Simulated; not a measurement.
# Neighbours in HfOs, shell by shell

HfOs in the cubic space group Pm3̄m; a = 3.224 Å. This is the relaxed structure, by PBEsol.

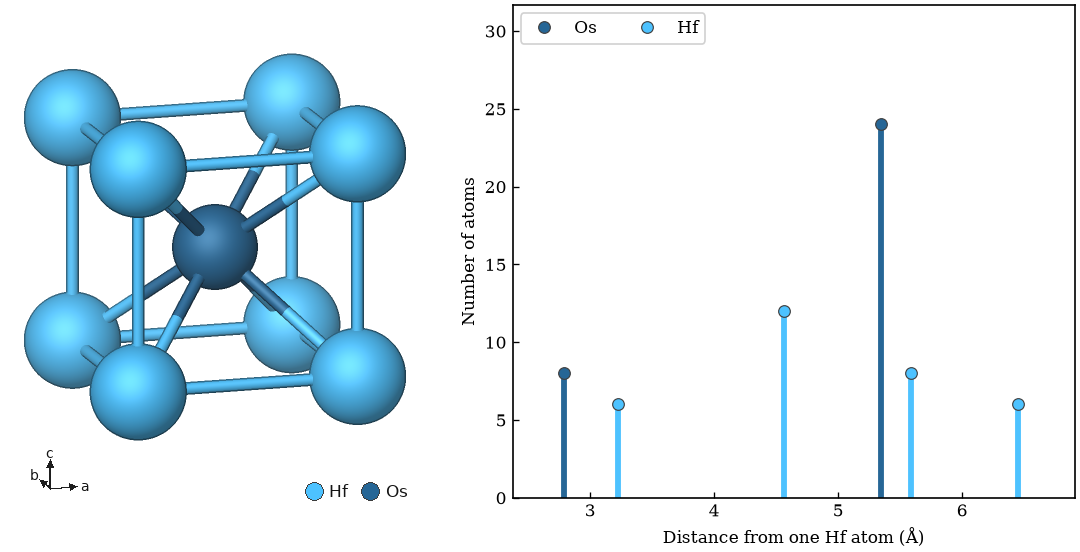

Counting outward from one Hf, the atoms come in shells: 8 Os at 2.79 Å, 6 Hf at 3.22 Å, 12 Hf at 4.56 Å and 24 Os at 5.35 Å. A pair distribution function has its peaks at these distances, each broadened by the atoms' motion. The nearest other Hf atoms lie 3.22 Å away, 1.15 times as far as the first shell.

| distance (Å) | element | atoms |
| --- | --- | --- |
| 2.792 | Os | 8 |
| 3.224 | Hf | 6 |
| 4.560 | Hf | 12 |
| 5.347 | Os | 24 |
| 5.585 | Hf | 8 |
| 6.449 | Hf | 6 |

The run (cell relaxation, PBEsol, HfOs, 2 atoms, k-mesh 14×14×14, cutoff 420 eV) took 9.4 s on 4 threads of Arm Neoverse V1, shared host.
